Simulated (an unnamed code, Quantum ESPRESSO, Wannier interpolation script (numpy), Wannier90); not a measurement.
# Spin Hall response of Au, part 2 of 2

Aim: the intrinsic spin Hall conductivity of Au and its change with filling.

Quantum ESPRESSO and Wannier90; PBE, plane waves, spinors with spin–orbit coupling; Wannier interpolation.

So far. Step 2 (Self-consistent run): The run, held to time reversal, converged; its Fermi energy lies at 20.94 eV on this program's zero.

The database entry behind the starting cell differs from later determinations by our own check (0.1 to 0.3 % short, probably kX units), so it need not match the best structure at ambient conditions.

## 7. Check of the interpolation

Level of this step: PBE plane-wave DFT on spinors with spin-orbit coupling, PseudoDojo norm-conserving fully relativistic potentials; Wannier interpolation (Wannier90).

Before any sum the model is held against the path.

Input file w.win:

```
(the same file with)
geninterp = true
```

On the command line:

```console
$ OMP_NUM_THREADS=1 postw90.x w > geninterp.out
```

The log of the run:

```text
[excerpt: banners, tables of k-points and intermediate centres left out]
                                    SYSTEM
                                    ------
                              Lattice Vectors (Ang)
                    a_1     0.000000   2.035000   2.035000
                    a_2     2.035000   0.000000   2.035000
                    a_3     2.035000   2.035000   0.000000
                   Unit Cell Volume:      16.85479  (Ang^3)
                        Reciprocal-Space Vectors (Ang^-1)
                    b_1    -1.543780   1.543780   1.543780
                    b_2     1.543780  -1.543780   1.543780
                    b_3     1.543780   1.543780  -1.543780
 *----------------------------------------------------------------------------*
 |   Site       Fractional Coordinate          Cartesian Coordinate (Ang)     |
 +----------------------------------------------------------------------------+
 | au   1   0.00000   0.00000   0.00000   |    0.00000   0.00000   0.00000    |
 *----------------------------------------------------------------------------*
 *-------------------------------- POSTW90 -----------------------------------*
 |  Number of Wannier Functions               :                18             |
 |  Number of electrons per state             :                 1             |
 |  Scissor shift applied to conduction bands :             0.000             |
 |  Number of valence bands                   :       not defined             |
 |  Fermi energy (eV)                         :             0.000             |
 |  Output verbosity (1=low, 5=high)          :                 1             |
 |  Timing Level (1=low, 5=high)              :                 1             |
 |  Optimisation (0=memory, 3=speed)          :                 3             |
[... cut ...]
 |  Global interpolation k-points defined     :                 F             |
 *----------------------------------------------------------------------------*
 *----------------------------------------------------------------------------*
 *------------------------Generic Band Interpolation--------------------------*
 |  Compute Properties at given k-points      :                 T             |
 |  Calculate band gradients                  :                 F             |
 |  Write data into a single file             :                 T             |
 *----------------------------------------------------------------------------*
 *---------------------------------- K-MESH ----------------------------------*
 +----------------------------------------------------------------------------+
 |                    Distance to Nearest-Neighbour Shells                    |
 |                    ------------------------------------                    |
 |          Shell             Distance (Ang^-1)          Multiplicity         |
 |          -----             -----------------          ------------         |
 +----------------------------------------------------------------------------+
 | The b-vectors are chosen automatically                                     |
 | The following shells are used:                       1                     |
 +----------------------------------------------------------------------------+
 |                        Shell   # Nearest-Neighbours                        |
 |                        -----   --------------------                        |
 |                          1               8                                 |
 +----------------------------------------------------------------------------+
 | Completeness relation is fully satisfied [Eq. (B1), PRB 56, 12847 (1997)]  |
 +----------------------------------------------------------------------------+
 |                  b_k Vectors (Ang^-1) and Weights (Ang^2)                  |
 |                  ----------------------------------------                  |
 |            No.         b_k(x)      b_k(y)      b_k(z)        w_b           |
 |            ---        --------------------------------     --------        |
 +----------------------------------------------------------------------------+
 |                           b_k Directions (Ang^-1)                          |
 |                           -----------------------                          |
 |            No.           x           y           z                         |
 |            ---        --------------------------------                     |
 +----------------------------------------------------------------------------+
 Reading restart information from file w.chk :
 written on   at 19:22:05 ... done
 *---------------------------------------------------------------------------*
 |                      Generic Band Interpolation routines                  |
 *---------------------------------------------------------------------------*
 |                                All done.                                  |
 *---------------------------------------------------------------------------*
 All done: postw90 exiting
```

Hardware: 1 MPI rank of Arm Neoverse N1, shared host.

Wannier model against the run's bands. The electronic bands at the labelled points (eV, zero at the Fermi level; # counts the bands kept):

```tsv
point	#3	#4	#5	#6	#7	#8	#9	#10
Γ	-5.28	-5.28	-4.09	-4.09	-2.85	-2.85	-2.85	-2.85
X	-2.14	-2.14	-1.92	-1.92	-0.90	-0.90	0.84	0.84
U	-3.89	-3.89	-2.85	-2.85	-1.80	-1.80	3.97	3.97
K	-3.89	-3.89	-2.85	-2.85	-1.80	-1.80	3.97	3.97
Γ	-5.28	-5.28	-4.09	-4.09	-2.85	-2.85	-2.85	-2.85
L	-4.22	-4.22	-2.19	-2.19	-1.48	-1.48	-1.07	-1.07
```

The same for DFT:

```tsv
point	#3	#4	#5	#6	#7	#8	#9	#10
Γ	-5.28	-5.28	-4.09	-4.09	-2.85	-2.85	-2.85	-2.85
X	-2.14	-2.14	-1.92	-1.92	-0.90	-0.90	0.84	0.84
U	-3.90	-3.90	-2.85	-2.85	-1.80	-1.80	3.88	3.88
K	-3.90	-3.90	-2.85	-2.85	-1.80	-1.80	3.88	3.88
Γ	-5.28	-5.28	-4.09	-4.09	-2.85	-2.85	-2.85	-2.85
L	-4.22	-4.22	-2.19	-2.19	-1.48	-1.48	-1.07	-1.07
```

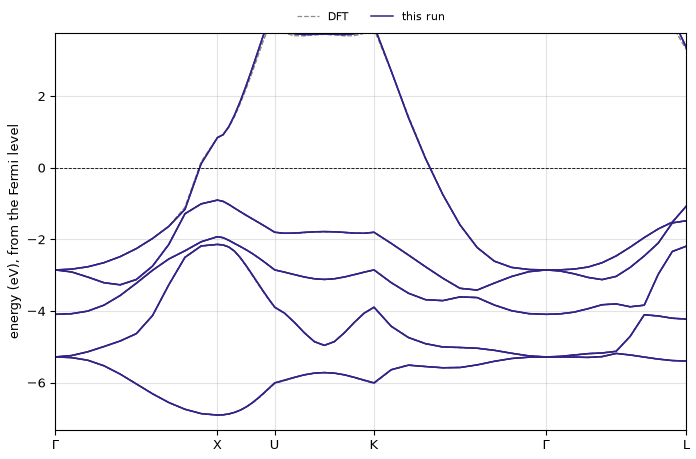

Electronic bands along the path; dashed: DFT.

Numbers from this step:

- miss along the path near the Fermi energy, r.m.s.: 0.0207 eV
- miss along the path near the Fermi energy, largest: 0.0558 eV

## 8. Berry-phase sums

Now the model is summed over the zone. Several meshes show the convergence; the finer ones use the symmetry of the state to skip equivalent points.

A script takes Wannier90's subspace and gauge as they are, with no iterations of its own, and reads the exact spin matrices. Pairs of states closer than 0.02 eV are damped in the spin and orbital sums (the key broadening serves the optics alone). Meshes are rounded to multiples of the Wannier mesh, and the results are averaged over the point group, which imposes its zeros and equalities. The key l_leaves_out drops the listed p shells from the orbital operator. 

Input file berry.in:

```
seed = w
model = wannier90
reduce_mesh = true
fermi_energy = 20.94051
temperature = 300
threads = 4
electrons = 11
meshes = 42 42 42  90 90 90  132 132 132
outer_window = 10.84 58.09
frozen_window = 10.84 23.94
l_leaves_out = 2  # p shells of the metals
broadening = 0.1
```

On the command line:

```console
$ python berry.py berry.in
```

The log of the run:

```text
Wannier interpolation of Berry-phase quantities

 bands 38, functions 18, k-points 216 (6 6 6), neighbours 8
 states in the outer window: 32 to 36; frozen: 10 to 12
 subspace: Omega_I = 14.0043 A^2 [...]; least singular value of the projections 1.68e-01; [...]; share on the trial orbitals 0.9959
 total spread 22.8652 A^2
   n      centre (A)                     spread (A^2)
   1    0.0000    0.0000    0.0000     1.6122
   2    0.0000    0.0000    0.0000     1.6122
   3    0.0000    0.0000    0.0000     1.9959
   4    0.0000    0.0000    0.0000     1.9959
   5    0.0000    0.0000    0.0000     1.9959
   6    0.0000    0.0000    0.0000     1.9959
[...]
sums are averaged over 96 operations of the point group (48 with time reversal)
 Fermi level of the model for 11 electrons at 300 K: 21.1108 eV (+170 meV from the typed one)
 model ready after 6 s

 anomalous Hall conductivity at the Fermi level (S/cm)
   mesh            T = 0: yz          zx          xy    |  T: yz          zx          xy       seconds   points summed
   42   42   42          0.0         0.0         0.0  |         0.0         0.0         0.0      19.2     74088
   90   90   90          0.0         0.0         0.0  |         0.0         0.0         0.0       7.0     25920
  132  132  132          0.0         0.0         0.0  |         0.0         0.0         0.0      19.3     70848
 mesh 42 42 42: spin Hall z:xy x:yz y:zx     361.0     361.0     361.0; orbital     390.4     390.4     390.4; Nernst   0.000   0.000   0.000
 mesh 90 90 90: spin Hall z:xy x:yz y:zx     360.8     360.8     360.8; orbital     390.9     390.9     390.9; Nernst   0.000   0.000   0.000
 mesh 132 132 132: spin Hall z:xy x:yz y:zx     360.7     360.7     360.7; orbital     390.7     390.7     390.7; Nernst   0.000   0.000   0.000
 largest part removed by the averaging on the shifted mesh 42 42 42 (noise of model and mesh): ahc 0, shc 0, ohc 1

 at the Fermi level, T = 300 K: states below 11.000, density of states 0.292 /eV a cell
[...]
plasma energies xx yy zz (eV):    8.739    8.739    8.739
[...]
spin Hall conductivity ((hbar/e) S/cm); rows current, columns field
   x         0.0        0.0        0.0
             0.0        0.0      360.7
             0.0     -360.7        0.0
   y         0.0        0.0     -360.7
             0.0        0.0        0.0
           360.7        0.0        0.0
   z         0.0      360.7        0.0
          -360.7        0.0        0.0
             0.0        0.0        0.0
 orbital (atom-centred) Hall conductivity ((hbar/e) S/cm); rows current, columns field
   x         0.0        0.0        0.0
             0.0        0.0      390.7
             0.0     -390.7        0.0
   y         0.0        0.0     -390.7
             0.0        0.0        0.0
           390.7        0.0        0.0
   z         0.0      390.7        0.0
          -390.7        0.0        0.0
             0.0        0.0        0.0
[...]
done after 52 s
```

Run time: 52 s. Hardware: 4 threads; peak memory 0.26 GiB.

Counting electrons on the dense mesh moves the Fermi energy by +170 meV from the typed one; the mesh and smearing of the self-consistent run and the miss of the model all enter. All sums of the script use the moved value.

The model follows the run's bands within 1.5 eV of the Fermi energy to 21 meV r.m.s. and 56 meV at worst, inside the 50 and 400 meV that were set as limits.

On the meshes from coarse to fine the spin Hall component z:xy at 300 K reads 361, 361 and 361 (hbar/e) S/cm. The last step changes it by under 1 %, so at the Fermi energy the sum has settled for this model.

T = 300 K, mesh [132, 132, 132]. The spin Hall conductivity, z:xy = x:yz = y:zx by shift of the Fermi energy, zero at the neutral filling:

```tsv
shift of the Fermi energy (eV)	spin Hall conductivity, z:xy = x:yz = y:zx ((hbar/e) S/cm)
-1.4	1049
-1.2	829
-1.0	693
-0.8	593
-0.6	515
-0.4	452
-0.2	402
0.0	361
0.2	327
0.4	300
0.6	277
0.8	259
1.0	244
1.2	232
1.4	223
```

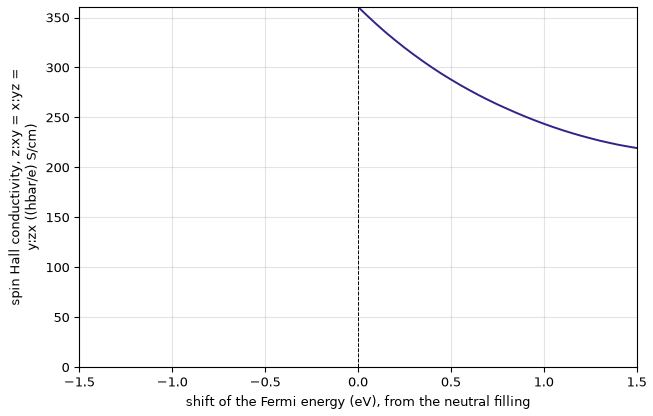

Spin Hall conductivity, z:xy = x:yz = y:zx against shift of the Fermi energy.

The orbital current is built from atom-centred L of d and f shells and p of p-block atoms; its size, and at times its sign, hang on that choice and on the model.

T = 300 K, mesh [132, 132, 132]. Table of orbital Hall conductivity, z:xy = x:yz = y:zx by shift of the Fermi energy, zero at the neutral filling:

```tsv
shift of the Fermi energy (eV)	orbital Hall conductivity, z:xy = x:yz = y:zx ((hbar/e) S/cm)
-1.50	212
-1.25	178
-1.00	234
-0.75	287
-0.50	329
-0.25	362
0.00	391
0.25	415
0.50	437
0.75	460
1.00	482
1.25	500
1.50	517
```

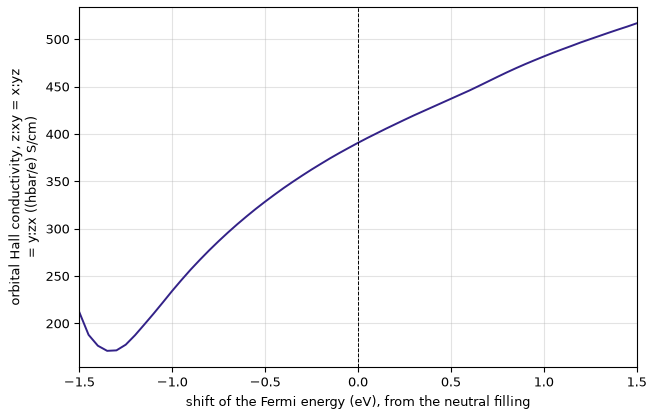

Orbital Hall conductivity, z:xy = x:yz = y:zx against shift of the Fermi energy.

Lorentzian half width 0.1 eV; sound only where both levels lie in the frozen window. Interband conductivity, Re xx = Re yy = Re zz against photon energy:

```tsv
photon energy (eV)	interband conductivity, Re xx = Re yy = Re zz (S/cm)
0.0000	87
0.2500	89
0.5000	95
0.7500	109
1.0000	137
1.2500	230
1.5000	435
1.7500	795
2.0000	1564
2.2500	2382
2.5000	2840
2.7500	3089
3.0000	3181
3.2500	3368
3.5000	3616
3.7500	3685
4.0000	3690
4.2500	3540
4.5000	3383
4.7500	3267
5.0000	3322
5.2500	3503
5.5000	3461
5.7500	3394
6.0000	3386
```

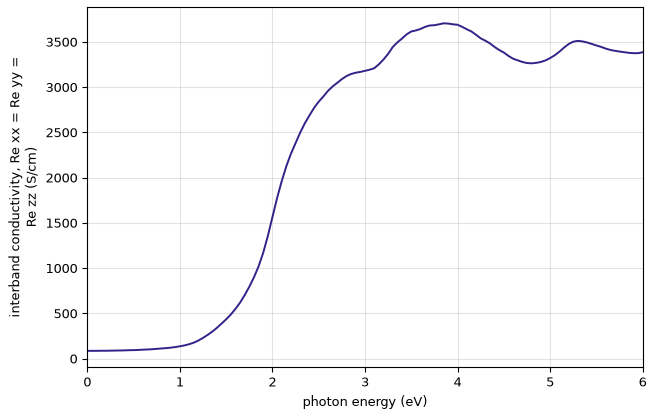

Interband conductivity, Re xx = Re yy = Re zz against photon energy.

## 9. Spin Hall conductivity by postw90

postw90 gives one component by its own formula, as a check of size and sign.

Input file w.win:

```
(the same file with)
berry = true
berry_task = shc
shc_method = qiao
berry_kmesh = 42 42 42
shc_alpha = 1
shc_beta = 2
shc_gamma = 3
kubo_adpt_smr = false
kubo_smr_fixed_en_width = 0.05
fermi_energy_min = 19.9405
fermi_energy_max = 21.9405
fermi_energy_step = 0.1
```

On the command line:

```console
$ OMP_NUM_THREADS=1 mpirun -n 4 postw90.x w > shc.out
```

The log of the run:

```text
[excerpt: banners, tables of k-points and intermediate centres left out]
                                    SYSTEM
                                    ------
                              Lattice Vectors (Ang)
                    a_1     0.000000   2.035000   2.035000
                    a_2     2.035000   0.000000   2.035000
                    a_3     2.035000   2.035000   0.000000
                   Unit Cell Volume:      16.85479  (Ang^3)
                        Reciprocal-Space Vectors (Ang^-1)
                    b_1    -1.543780   1.543780   1.543780
                    b_2     1.543780  -1.543780   1.543780
                    b_3     1.543780   1.543780  -1.543780
 *----------------------------------------------------------------------------*
 |   Site       Fractional Coordinate          Cartesian Coordinate (Ang)     |
 +----------------------------------------------------------------------------+
 | au   1   0.00000   0.00000   0.00000   |    0.00000   0.00000   0.00000    |
 *----------------------------------------------------------------------------*
 *-------------------------------- POSTW90 -----------------------------------*
 |  Number of Wannier Functions               :                18             |
 |  Number of electrons per state             :                 1             |
 |  Scissor shift applied to conduction bands :             0.000             |
 |  Number of valence bands                   :       not defined             |
 |  Fermi energy     :      21 steps from   19.941 to   21.941 eV             |
 |  Output verbosity (1=low, 5=high)          :                 1             |
 |  Timing Level (1=low, 5=high)              :                 1             |
 |  Optimisation (0=memory, 3=speed)          :                 3             |
[... cut ...]
 +----------------------------------------------------------------------------+
 | Completeness relation is fully satisfied [Eq. (B1), PRB 56, 12847 (1997)]  |
 +----------------------------------------------------------------------------+
 |                  b_k Vectors (Ang^-1) and Weights (Ang^2)                  |
 |                  ----------------------------------------                  |
 |            No.         b_k(x)      b_k(y)      b_k(z)        w_b           |
 |            ---        --------------------------------     --------        |
 +----------------------------------------------------------------------------+
 |                           b_k Directions (Ang^-1)                          |
 |                           -----------------------                          |
 |            No.           x           y           z                         |
 |            ---        --------------------------------                     |
 +----------------------------------------------------------------------------+
 Reading restart information from file w.chk :
 written on   at 19:22:05 ... done
 Reading overlaps from w.mmn in get_AA_R
 Reading spin matrices from w.spn in get_SS_R : Created
 Reading spin matrices from w.spn in get_SHC_R : Created
 Reading overlaps from w.mmn in get_SHC_R
 Properties calculated in module  b e r r y
   * Spin Hall Conductivity
     Qiao's SHC (Phys.Rev.B 98.214402)
     Fermi energy scan
 Calculation started
 Interpolation grid: 42 42 42
 Using fixed smearing
       fixed smearing width    0.050 eV
 Output data files related to Spin Hall conductivity:
   * w-shc-fermiscan.dat
 All done: postw90 exiting
```

T = 0 K, mesh [42, 42, 42]. Spin Hall conductivity, z:xy against shift of the Fermi energy, zero at the Fermi energy typed for the model:

```tsv
shift of the Fermi energy (eV)	spin Hall conductivity, z:xy ((hbar/e) S/cm)
-1.000	751
-0.900	672
-0.800	610
-0.700	549
-0.600	519
-0.500	463
-0.400	426
-0.300	393
-0.200	362
-0.100	340
0.000	313
0.100	282
0.200	271
0.300	247
0.400	232
0.500	219
0.600	204
0.700	185
0.800	176
0.900	166
1.000	154
```

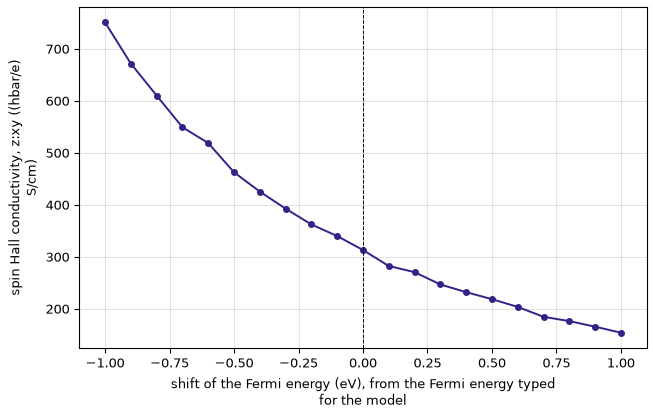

Spin Hall conductivity, z:xy against shift of the Fermi energy.

The scan is centred on the Fermi energy typed for the model. At zero temperature and on this coarse mesh it is a rough check: at zero shift it gives 313, and the dense sum at 300 K gave 361 for this component, at a Fermi energy moved by +170 meV. The two also damp close pairs of states differently (0.05 and 0.02 eV), which matters where spin–orbit splittings are that small.

## 10. A check by hand

The volume an atom is 16.85 Å³, and its cube root, d = 2.56 Å, serves as a length scale. One conductance quantum over that length gives (e²/h)/d = 3.874×10⁻⁵ S / 2.56×10⁻⁸ cm = 1513 S/cm. The computed 361 (ħ/e) × S/cm is 0.24 of that. For a sample with a resistivity of 50 μΩ cm (σ = 2×10⁴ S/cm, a value assumed for the example) the spin Hall angle, θ = (2e/ħ) σ_s/σ, would be 2 × 361/20000 = 3.6 %; authors who leave out the factor 2 quote half of that.

## 11. Outcome

| Property | Result |
| --- | --- |
| spin Hall conductivity z:xy (spin:current,field) at 300 K | 361 (hbar/e) S/cm |
| orbital Hall conductivity z:xy at 300 K, atom-centred L of d and f shells and p of p-block atoms | 391 (hbar/e) S/cm |
| Wannier functions | 18, miss along the path 21 meV r.m.s. near the Fermi energy |

What this shows: The spin Hall conductivity z:xy is 361 (hbar/e) S/cm. Along the transition series the intrinsic spin Hall conductivity tends to be negative up to about seven s and d electrons an atom and positive beyond, following the sign of L·S. This crystal has 11, and its sign follows the trend. Only the intrinsic part is computed; wherever there are carriers, scattering adds side-jump and skew parts of either sign.

[Logs and program files are shortened in this print: banners, set-up blocks, solver, clock and traceback lines can be left out without a mark of their own.]

[Logs are printed without paths, hosts, clocks, repeated set-up lines and the standing remarks that a program may print on its own settings, such as how far it seeks lower states.]

[Hosts, paths, dates, database ids (printed as entryN), source tags and the programs' standing remarks are cut or masked in the printed files.]

[Where a cell is said to come from a database of computed structures, the database is the Materials Project.]

[Lattice constants of own cells that a recipe calls measured were typed without a cited source.]

[This study's Quantum ESPRESSO runs used version 7.5.]
